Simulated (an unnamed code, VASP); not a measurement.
# Cross-check of KNi between VASP and the unnamed code

Wanted: the spread between two codes on one cell, functional and k mesh. The cell is invented: other elements were put on sites of a known structure type. It may not be a known or stable phase.

Program: the unnamed code. Level of theory: plane waves, with VASP 6.6.1 beside it; single point at PBE. Results are calculated unless marked as measured.

### 1. The starting structure

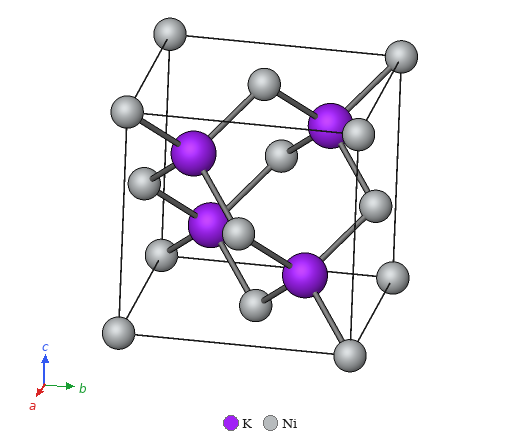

The cell as given, slightly off an axis (potassium purple, nickel light grey). This picture shows the conventional cell, with its axes. Bonds to atoms that aren't drawn are left out. Some periodic images of atoms are drawn too.

Coordinates:

```cif
data_structure
_symmetry_space_group_name_H-M 'P 1'
_symmetry_Int_Tables_number 1
_cell_length_a 5.4219
_cell_length_b 5.4219
_cell_length_c 5.4219
_cell_angle_alpha 60.000
_cell_angle_beta 60.000
_cell_angle_gamma 60.000
_cell_volume 112.70
loop_
_atom_site_label
_atom_site_type_symbol
_atom_site_fract_x
_atom_site_fract_y
_atom_site_fract_z
_atom_site_occupancy
K1 K 0.75000 0.75000 0.75000 1
Ni2 Ni 0.00000 0.00000 0.00000 1
```

### 2. The unnamed code: single point, PBE

The unnamed code runs on its default PAW (the set named soft_2) files.

With cell and atoms fixed, the geometry can't cause a difference; cores, projectors, grids and the points listed under the comparison can.

The input, input.yaml:

```yaml
crystal:
  lattice:
    - [0.0, 3.8338504416, 3.8338504416]
    - [3.8338504416, 0.0, 3.8338504416]
    - [3.8338504416, 3.8338504416, 0.0]
  atoms:
    - { symbol: K, position: [0.75, 0.75, 0.75] }
    - { symbol: Ni, position: [0.0, 0.0, 0.0], spin: 1.0 }
hamiltonian:
  xc: pbe
  pseudopotentials: { kind: paw }
magnetization:
  spin_polarized: true
kpoints:
  mp_grid: { grid: [6, 6, 6] }
scf:
  occupations: { method: gaussian, width: 0.05 }
  n_extra_bands: 4
output:
  forces: true
  stress: true
  eigenvalues: true
```

Run with:

```bash
dft run input.yaml --threads 2 --pin off --max-ram 4608MiB --backend cpu --events-out ev --progress --plain --runs-dir out
```

Numbers of over 12 decimals in the logs are rounded to 6 here.

The program printed:

```text
scf.n_extra_bands = 4 over 14 filled bands (N_el = 27.0): the run solves 18 bands
Engine: dft, aarch64-unknown-linux-gnu
Pseudopotentials: kind: paw
Pseudopotential: K, paw, valence charge 9, recommended cutoff 420 eV (normal), K.paw
Pseudopotential: Ni, paw, valence charge 18, recommended cutoff 420 eV (normal), Ni.paw
Functional definition: PBE
  parameter kappa = 0.804
  parameter beta = 0.066725
  exchange = pbe_x(kappa = kappa, mu = beta*pi^2/3)
  correlation = pbe_c(beta = beta)
Crystal: 2 atoms, lattice volume = 112.703 Å³
Basis set: ecut = 420 eV, 2229 PW (Γ), exchange–correlation on 80×80×80 points (8 copies of the dense FFT grid, shifted against one another)
Bands: 18, of which v1, the nominal top of the filled ones, is band 14 counted from 1 (13 counted from 0)
Symmetry: 24 space group operations
Space group: F-43m (ITA 216), of the structure as read, at distance tolerance 4.8e-5 Å
Magnetic group: BNS 216.74 (UNI 1576), of the structure as read, at distance tolerance 4.8e-5 Å
k-points: 16 of 216 (time reversal used)
Non-local potential: K, projectors of the file, l = 0: 3, l = 1: 2, l = 2: 2
Non-local potential: Ni, projectors of the file, l = 0: 3, l = 1: 2, l = 2: 3, l = 3: 1
PAW form: soft (Blöchl's): semilocal exchange-correlation on the pseudo side does not see the compensation charge
PAW one-centre angular grid: K, 110 points (default); XC on 64 Gauss nodes
PAW one-centre angular grid: Ni, 590 points (default); XC on 64 Gauss nodes
Initial density: superposition of atomic densities (chi_scale 0.1, normalization cell, long waves kept (reshape's long-wave potential 0.00 eV rms))
Starting moments: Σ|m| = 1 μB on 1 of 2 sites
Initial wavefunctions: pseudopotential atomic-orbital guess
Functional: x = pbe(κ = 0.804, μ = 0.219515), c = pbe(β = 0.066725)
iter 1 solved again at ethr=1.54e-3 eV; its pass at ethr=3.10e-3 eV (dr2=4.15e-1 eV) is discarded
SCF iter   1: F=—  HF=-7373.427366 eV  |F-HF|=—  |Δ(HF+E_count)|=         —  Δρ=1.44e-2 (↑1.44e-2 ↓1.22e-2)  dr2=4.17e-1  dr2_m=1.10e-1  M=1.037 μB ∫|m|=1.315 μB  β_m=0.30  ethr=1.54e-3  ⟨swp⟩=1.0  Hψ=3880  notcnv=0
Mixer restart at iter 1: flushing history
preconditioner: auto → none  [metal: Δε(μ)=0.002 eV  Ē_g=2.781 eV  σ=0.050 eV  W_gap=0.02  n_scr=14 (ndim 8)  ℏωp=11.6 eV  f_vac=0.243  D(μ)=27.72/eV (n_scr^D=536)  sad-step TF]
SCF iter   2: F=—  HF=-7373.718067 eV  |F-HF|=—  |Δ(HF+E_count)|=   2.91e-1  Δρ=1.25e-2 (↑1.25e-2 ↓9.71e-3)  dr2=4.65e-1  dr2_m=1.87e-2  M=1.000 μB ∫|m|=1.178 μB  β_m=0.58  ethr=1.54e-3  ⟨swp⟩=2.0  Hψ=681  notcnv=0
SCF iter   3: F=—  HF=-7374.506600 eV  |F-HF|=—  |Δ(HF+E_count)|=   7.89e-1  Δρ=1.58e-2 (↑5.29e-3 ↓1.58e-2)  dr2=1.08e-1  dr2_m=5.75e-2  M=1.000 μB ∫|m|=1.175 μB  β_m=0.59  ethr=1.54e-3  ⟨swp⟩=2.9  Hψ=1196  notcnv=0
SCF iter   4: F=—  HF=-7374.666780 eV  |F-HF|=—  |Δ(HF+E_count)|=   1.60e-1  Δρ=1.21e-2 (↑5.74e-3 ↓1.21e-2)  dr2=1.70e-1  dr2_m=2.38e-2  M=1.000 μB ∫|m|=1.101 μB  β_m=0.80  ethr=3.99e-4  ⟨swp⟩=2.5  Hψ=1372  notcnv=0
SCF iter   5: F=—  HF=-7374.772265 eV  |F-HF|=—  |Δ(HF+E_count)|=   1.05e-1  Δρ=5.37e-3 (↑5.37e-3 ↓2.89e-3)  dr2=3.15e-2  dr2_m=4.20e-3  M=1.000 μB ∫|m|=1.119 μB  β_m=0.64  ethr=3.99e-4  ⟨swp⟩=3.0  Hψ=1251  notcnv=0
SCF iter   6: F=—  HF=-7374.758385 eV  |F-HF|=—  |Δ(HF+E_count)|=   1.39e-2  Δρ=2.18e-3 (↑1.22e-3 ↓2.18e-3)  dr2=1.36e-3  dr2_m=2.26e-3  M=1.000 μB ∫|m|=1.102 μB  β_m=0.82  ethr=1.16e-4  ⟨swp⟩=2.1  Hψ=1101  notcnv=0
SCF iter   7: F=—  HF=-7374.760482 eV  |F-HF|=—  |Δ(HF+E_count)|=   2.10e-3  Δρ=1.88e-3 (↑2.05e-4 ↓1.88e-3)  dr2=4.43e-3  dr2_m=7.54e-4  M=1.000 μB ∫|m|=1.096 μB  β_m=0.91  ethr=5.04e-6  ⟨swp⟩=2.0  Hψ=909  notcnv=0
SCF iter   8: F=—  HF=-7374.761221 eV  |F-HF|=—  |Δ(HF+E_count)|=   7.39e-4  Δρ=6.27e-4 (↑2.69e-5 ↓6.27e-4)  dr2=3.78e-4  dr2_m=9.68e-5  M=1.000 μB ∫|m|=1.094 μB  β_m=0.96  ethr=5.04e-6  ⟨swp⟩=2.0  Hψ=764  notcnv=0
SCF iter   9: F=—  HF=-7374.761290 eV  |F-HF|=—  |Δ(HF+E_count)|=   6.91e-5  Δρ=3.06e-4 (↑3.62e-5 ↓3.06e-4)  dr2=1.04e-4  dr2_m=1.98e-5  M=1.000 μB ∫|m|=1.094 μB  β_m=0.94  ethr=1.40e-6  ⟨swp⟩=1.6  Hψ=642  notcnv=0
SCF iter  10: F=—  HF=-7374.761311 eV  |F-HF|=—  |Δ(HF+E_count)|=   2.04e-5  Δρ=5.05e-5 (↑7.02e-6 ↓5.05e-5)  dr2=3.32e-7  dr2_m=7.13e-7  M=1.000 μB ∫|m|=1.094 μB  β_m=0.88  ethr=3.87e-7  ⟨swp⟩=2.0  Hψ=764  notcnv=0
SCF iter  11: F=—  HF=-7374.761312 eV  |F-HF|=—  |Δ(HF+E_count)|=   1.12e-6  Δρ=3.70e-6 (↑2.18e-6 ↓3.70e-6)  dr2=2.76e-8  dr2_m=8.83e-10  M=1.000 μB ∫|m|=1.094 μB  β_m=0.94  ethr=1.23e-9  ⟨swp⟩=2.5  Hψ=972  notcnv=0
SCF iter  12: F=-7374.761312 eV  HF=-7374.761312 eV  |F-HF|=5.73e-11  |Δ(HF+E_count)|=  9.10e-10  Δρ=2.35e-7 (↑9.61e-8 ↓2.35e-7)  dr2=1.01e-10  dr2_m=1.62e-11  M=1.000 μB ∫|m|=1.094 μB  ethr=1.02e-10  ⟨swp⟩=2.0  Hψ=1629  notcnv=0
SCF 1 converged in 12 iterations: F = -7374.761312 eV  dr2 = 1.01e-10
  greatest PAW one-centre occupation: 1.002 electrons in one spin orbital (limit 2), on the Ni atom at site 1 (counted from 0), in its partial waves of l = 1
Symmetry: 4 space group operations
k-points: 36 of 216 (time reversal used)
Initial density: read from a saved state, or passed on in memory by an earlier SCF of this step, an earlier step, the calling program or the single point that the run made first
Starting moments: Σ|m| = 1 μB on 1 of 2 sites; this step starts from the density that it was given
Initial wavefunctions: those read from a saved state, or passed on in memory by an earlier step or the calling program
iter 1 solved again at ethr=1.00e-12 eV; its pass at ethr=3.70e-6 eV (dr2=9.84e-11 eV) is discarded
SCF iter   1: F=—  HF=-7374.761312 eV  |F-HF|=—  |Δ(HF+E_count)|=         —  Δρ=2.34e-7 (↑9.00e-8 ↓2.34e-7)  dr2=9.85e-11  dr2_m=1.61e-11  M=1.000 μB ∫|m|=1.094 μB  ethr=1.00e-12  ⟨swp⟩=1.0  Hψ=8335  notcnv=0
preconditioner: auto → none  [metal: Δε(μ)=0.004 eV  Ē_g=8.448 eV  σ=0.050 eV  W_gap=0.05  n_scr=14 (ndim 8)  ℏωp=14.4 eV  f_vac=0.373  D(μ)=17.25/eV (n_scr^D=282)]
an SCF along what the orbitals of the run's state read of its open shells (or to have them read: on a GPU, or by another smearing), with 20 of the crystal's symmetry operations given up (36 k-points in place of 16), reached no lower state that the run goes on to. This is no proof of a minimum
Symmetry: 3 space group operations
k-points: 40 of 216 (time reversal used)
iter 1 solved again at ethr=2.13e-10 eV; its pass at ethr=3.70e-6 eV (dr2=5.76e-8 eV) is discarded
SCF iter   1: F=—  HF=-7374.761312 eV  |F-HF|=—  |Δ(HF+E_count)|=         —  Δρ=2.41e-7 (↑8.99e-8 ↓2.41e-7)  dr2=1.00e-10  dr2_m=1.69e-11  M=1.000 μB ∫|m|=1.094 μB  ethr=2.13e-10  ⟨swp⟩=1.1  Hψ=15940  notcnv=0
SCF iter   2: F=—  HF=-7374.756978 eV  |F-HF|=—  |Δ(HF+E_count)|=   4.33e-3  Δρ=1.24e-3 (↑5.47e-4 ↓1.24e-3)  dr2=4.04e-4  dr2_m=2.67e-4  M=1.000 μB ∫|m|=1.087 μB  ethr=3.70e-6  ⟨swp⟩=1.0  Hψ=9213  notcnv=0
SCF iter   3: F=—  HF=-7374.761306 eV  |F-HF|=—  |Δ(HF+E_count)|=   4.33e-3  Δρ=1.63e-4 (↑5.05e-5 ↓1.63e-4)  dr2=1.08e-5  dr2_m=4.22e-6  M=1.000 μB ∫|m|=1.094 μB  ethr=3.70e-6  ⟨swp⟩=1.0  Hψ=3763  notcnv=0
an SCF along what the orbitals of the run's state read of its open shells (or to have them read: on a GPU, or by another smearing), with 21 of the crystal's symmetry operations given up (40 k-points in place of 16), reached no lower state that the run goes on to. This is no proof of a minimum
SCF converged after 12 iterations
Magnetization: 1.0000 μB (14.0000 up, 13.0000 down)
Absolute magnetization: 1.0932 μB (∫|ρ↑−ρ↓|, with the PAW one-centre terms)
Spin contamination: 0.0098 ħ² per cell (⟨S²⟩ above its minimum at these occupations)
Per-site moments (μB) at R_I (Å): [(-0.0076438, 1.369587), (1.036102, 1.369587)]
Free energy (F): -7374.761312 eV
Harris-Foulkes:  -7374.761312 eV  (|F-HF|=5.73e-11)
Internal energy: -7374.739746 eV  (E = F + TS)
E sigma→0 (E₀):  -7374.750529 eV
Entropy (-TS):   -0.021566 eV (-10.783 meV/atom)
Fermi energy:    1.378760 eV
--- Per-component energies (eV) ---
  E_band       = -702.026112
  E_kinetic    = 534.217164
  E_local      = -6833.429753  (includes V_loc(G=0)·N_el)
  E_nonlocal   = 660.048184
  E_hartree    = 2887.595310
  E_xc         = -214.750409
  E_vxc        = -266.967504  (∫ρ·V_xc dr)
  E_paw        = -2420.883830  (= ΣΔE_a)
  E_vpaw       = -571.086067  (= ΣTr[D̂ρ^β])
  E_aug_tail   = 0.000539  (compensation charges beyond the density's cutoff)
  E_ewald      = -1987.536951
  E_smearing   = -0.021566  (= −TS)
  E_closure    = 0.000000  (closes the sum)
  Σ components = -7374.761312   (vs F -7374.761312, Δ=0.00e0)
--- Forces (eV/Å), atoms counted from 1 ---
  atom   1  K     -0.00000000     0.00000000    -0.00000000
  atom   2  Ni     0.00000000    -0.00000000     0.00000000
  max |Σ_I F_I| component: 8.10e-18 eV/Å
--- Stress (GPa, compression-positive) ---
        0.034907       0.000000       0.000000
        0.000000       0.034907      -0.000000
        0.000000      -0.000000       0.034907
  P = ⅓ Tr σ = 0.0349 GPa (0.349 kbar)
--- Band table (eV; the first three rows and the last of 32) ---
  k-point 0 ↑: bands = [... 10 lower, -0.1976, 0.3496, 0.3496, 0.3496, 4.7809, 4.7809, 4.7809, 6.3996]
  k-point 1 ↑: bands = [... 10 lower, -0.1972, 0.3456, 0.3522, 0.3522, 3.9586, 4.8081, 4.8081, 7.0423]
  k-point 2 ↑: bands = [... 10 lower, -0.1962, 0.3521, 0.3575, 0.3575, 2.8326, 4.8238, 4.8238, 6.8958]
  k-point 15 ↓: bands = [... 10 lower, 0.8808, 0.9103, 1.3263, 1.4173, 2.8277, 3.7558, 3.9377, 5.7549]
```

The job ended after 48 s (2 threads of Arm Neoverse N1, shared host; peak memory 0.66 GiB; 93 s of CPU time).

The run ends at a pressure of 0.03 GPa.

### 3. VASP: single point, PBE

The same cell, functional, mesh and smearing now go to VASP, with its own data sets and cutoff.

Lines of VASP's logs that name or quote its potential files are left out.

The input, run.py:

```python
import numpy as np
from ase.calculators.vasp import Vasp
from ase.io import read
from ase.dft.bandgap import bandgap

atoms = read('KNi.xyz')

calc = Vasp(
    xc='pbe',
    pp='PBE',
    prec='Accurate',
    encut=400,
    ediff=1e-06,
    nelm=100,
    ismear=0,
    sigma=0.05,
    lreal=False,
    algo='Normal',
    ispin=2,
    lmaxmix=4,
    lorbit=11,
    lwave=False,
    lcharg=False,
    isif=2,
    pp_version='64',
    setups={'K': '_sv', 'Ni': ''},
    kpts=(6, 6, 6),
    gamma=True,
    txt='vasp.out',
    magmom=[0.0, 1.0],
)
atoms.calc = calc

print("energy (eV):", round(atoms.get_potential_energy(), 6))
print("Fermi level (eV):", round(calc.get_fermi_level(), 4))
print("forces (eV/A):")
print(np.round(atoms.get_forces(), 4))
print("stress (GPa, Voigt, tension positive):", np.round(atoms.get_stress() * 160.21766, 3))
print("magnetic moment (muB):", round(atoms.get_magnetic_moment(), 3))
gap, p1, p2 = bandgap(calc, direct=False)
print("gap on the mesh (eV):", round(gap, 4))
```

The input, KNi.xyz:

```xyz
2
Lattice="0.0000000000 3.8338504416 3.8338504416 3.8338504416 0.0000000000 3.8338504416 3.8338504416 3.8338504416 0.0000000000" Properties=species:S:1:pos:R:3 pbc="T T T"
K      5.7507756624      5.7507756624      5.7507756624
Ni     0.0000000000      0.0000000000      0.0000000000
```

The projector-augmented-wave data sets are K_sv and Ni (PBE family, release 64).

Run with:

```bash
export ASE_VASP_COMMAND="mpirun -np 1 vasp_std"
python run.py
```

The program printed:

```text
energy (eV): -3.757096
Fermi level (eV): -0.7906
forces (eV/A):
[[-0. -0. -0.]
 [ 0.  0.  0.]]
stress (GPa, Voigt, tension positive): [ 0.018  0.018  0.018  0.    -0.     0.   ]
magnetic moment (muB): 1.0
gap on the mesh (eV): 0.0
```

The INCAR that ASE wrote:

```
ENCUT = 400.000000
SIGMA = 0.050000
EDIFF = 1.00e-06
ALGO = Normal
GGA = PE
PREC = Accurate
ISIF = 2
ISMEAR = 0
ISPIN = 2
LMAXMIX = 4
LORBIT = 11
NELM = 100
MAGMOM = 1*0.0000 1*1.0000
LCHARG = .FALSE.
LWAVE = .FALSE.
LREAL = .FALSE.
```

ASE turned this into the KPOINTS:

```
KPOINTS created by Atomic Simulation Environment
0
Gamma
6 6 6
0 0 0
```

OUTCAR, selected parts (step 3):

```text
ion  position               nearest neighbor table
   1  0.750  0.750  0.750-   2 3.32   2 3.32   2 3.32   2 3.32
   2  0.000  0.000  0.000-   1 3.32   1 3.32   1 3.32   1 3.32

  LATTYP: Found a face centered cubic cell.
 ALAT       =     7.6677008832

 Subroutine GETGRP returns: Found 24 space group operations
 (whereof 24 operations were pure point group operations)

The static configuration has the point symmetry T_d .

 Found     16 irreducible k-points:

   k-points           NKPTS =     16   k-points in BZ     NKDIM =     16   number of bands    NBANDS=     14

   dimension x,y,z NGX =    36 NGY =   36 NGZ =   36
   dimension x,y,z NGXF=    72 NGYF=   72 NGZF=   72

   ENCUT  =  400.0 eV  29.40 Ry    5.42 a.u.   8.84  8.84  8.84*2*pi/ulx,y,z

   NELECT =      19.0000    total number of electrons

 k-points in reciprocal lattice and weights: KPOINTS created by Atomic Simulation Env
   0.00000000  0.00000000  0.00000000       0.005
   0.16666667  0.00000000  0.00000000       0.037
   0.33333333  0.00000000  0.00000000       0.037
   0.50000000  0.00000000  0.00000000       0.019
   0.16666667  0.16666667  0.00000000       0.028
   0.33333333  0.16666667  0.00000000       0.111
   0.50000000  0.16666667  0.00000000       0.111
  -0.33333333  0.16666667  0.00000000       0.111
  -0.16666667  0.16666667  0.00000000       0.056
[...]
-0.33333333  0.33333333  0.16666667       0.111
  -0.33333333  0.50000000  0.16666667       0.056

 average (electrostatic) potential at core
       1 -39.0025       2 -91.1754

 E-fermi :  -0.7906

 spin component 1
 k-point     1 :       0.0000    0.0000    0.0000
  band No.  band energies     occupation
    ...
      6      -2.2573      1.00000
      7      -2.2573      1.00000
      8      -1.7638      1.00000
      9      -1.7638      1.00000
     10      -1.7638      1.00000
     11       2.7202      0.00000
     12       2.7202      0.00000
     13       2.7202      0.00000
     14       4.3470      0.00000

 k-point     2 :       0.1667    0.0000    0.0000
  band No.  band energies     occupation
    ...
      6      -2.2568      1.00000
      7      -2.2568      1.00000
      8      -1.7674      1.00000
      9      -1.7611      1.00000
     10      -1.7611      1.00000
     11       1.8990      0.00000
     12       2.7479      0.00000
     13       2.7479      0.00000
     14       5.0367      0.00000

 k-point     3 :       0.3333    0.0000    0.0000
  band No.  band energies     occupation
    ...
      6      -2.2558      1.00000
      7      -2.2558      1.00000
      8      -1.7593      1.00000
      9      -1.7559      1.00000
     10      -1.7559      1.00000
     11       0.7718      0.00000
     12       2.7641      0.00000
     13       2.7641      0.00000
     14       4.8331      0.00000

 k-point     4 :       0.5000    0.0000    0.0000
  band No.  band energies     occupation
    ...
      6      -2.2552      1.00000
      7      -2.0224      1.00000
      8      -1.7534      1.00000
      9      -1.7534      1.00000
     10      -1.6903      1.00000
     11       0.1779      0.00000
     12       2.7506      0.00000
     13       2.7507      0.00000
     14       4.6136      0.00000

 k-point     5 :       0.1667    0.1667    0.0000
  band No.  band energies     occupation
    ...
      6      -2.2624      1.00000
      7      -2.2508      1.00000
      8      -1.7750      1.00000
      9      -1.7578      1.00000
     10      -1.7578      1.00000
     11       1.9135      0.00000
     12       2.6323      0.00000
     13       2.6323      0.00000
     14       4.3404      0.00000

 k-point     6 :       0.3333    0.1667    0.0000
  band No.  band energies     occupation
    ...
      6      -2.2569      1.00000
      7      -2.2471      1.00000
      8      -1.7826      1.00000
      9      -1.7524      1.00000
     10      -1.7496      1.00000
     11       1.1266      0.00000
     12       2.4646      0.00000
     13       2.6054      0.00000
     14       4.0084      0.00000

  Total       -0.0129150     -0.0129150     -0.0129150     -0.0000000      0.0000000      0.0000000
  in kB       -0.1835982     -0.1835982     -0.1835982     -0.0000000      0.0000000      0.0000000
  external PRESSURE =      -0.1835982 kB  Pullay stress =       0.0000000 kB

  energy-cutoff  :      400.00
  volume of cell :      112.70
      direct lattice vectors                 reciprocal lattice vectors
     0.000000000  3.833850442  3.833850442    -0.130417190  0.130417190  0.130417190
     3.833850442  0.000000000  3.833850442     0.130417190 -0.130417190  0.130417190
     3.833850442  3.833850442  0.000000000     0.130417190  0.130417190 -0.130417190

 POSITION                                       TOTAL-FORCE (eV/Angst)
 -----------------------------------------------------------------------------------
      5.75078      5.75078      5.75078        -0.000000     -0.000000     -0.000000
      0.00000      0.00000      0.00000         0.000000      0.000000      0.000000
 -----------------------------------------------------------------------------------
    total drift:                                0.000000      0.000000      0.000000

  FREE ENERGIE OF THE ION-ELECTRON SYSTEM (eV)
  ---------------------------------------------------
  free  energy   TOTEN  =        -3.7683163691 eV

  energy  without entropy=       -3.7458761664  energy(sigma->0) =       -3.75709627

 total charge
# of ion       s       p       d       tot
------------------------------------------
    1        1.966   5.563   0.023   7.552
    2        0.594   0.005   8.304   8.904
--------------------------------------------------
tot          2.560   5.569   8.327  16.456

 magnetization (x)
# of ion       s       p       d       tot
------------------------------------------
    1       -0.001  -0.001  -0.002  -0.004
    2        0.013  -0.001   0.995   1.008
--------------------------------------------------
tot          0.011  -0.001   0.993   1.003

[... 6 further parts left out ...]
```

### 4. Comparison

Known differences besides the PAW data sets themselves: the data sets hold 27 valence electrons in the unnamed code (default PAW (the set named soft_2) files) and 19 in VASP; the cutoff is 420 eV in the unnamed code and 400 eV in VASP; VASP leaves aspherical gradient terms in its spheres out (LASPH is not set), the unnamed code keeps them; site moments are counted in spheres of each program's own size. Total energies have different zeros and are not compared.

Both answers:

```
          quantity  unnamed  VASP  difference
    pressure (GPa)    0.03  -0.02       +0.05
 total moment (μB)    1.00   1.00        0.00
moment on Ni2 (μB)    1.04   1.01       +0.03
```

### 5. Outcome

| Quantity | Value |
| --- | --- |
| difference in moment on Ni2 (single point, PBE) | 0.028 μB |

The difference in moment on Ni2 is 0.028 μB (single point, PBE). Differences of this kind measure data sets and numerical settings, not the functional's error against experiment.

[Lines on the potential files, build, host, timing and source positions are cut from VASP's logs without a mark.]

[Logs are printed without paths, hosts, clocks, repeated set-up lines and the standing remarks that a program may print on its own settings, such as how far it seeks lower states.]

[Hosts, paths, dates, database ids (printed as entryN), source tags and the programs' standing remarks are cut or masked in the printed files.]
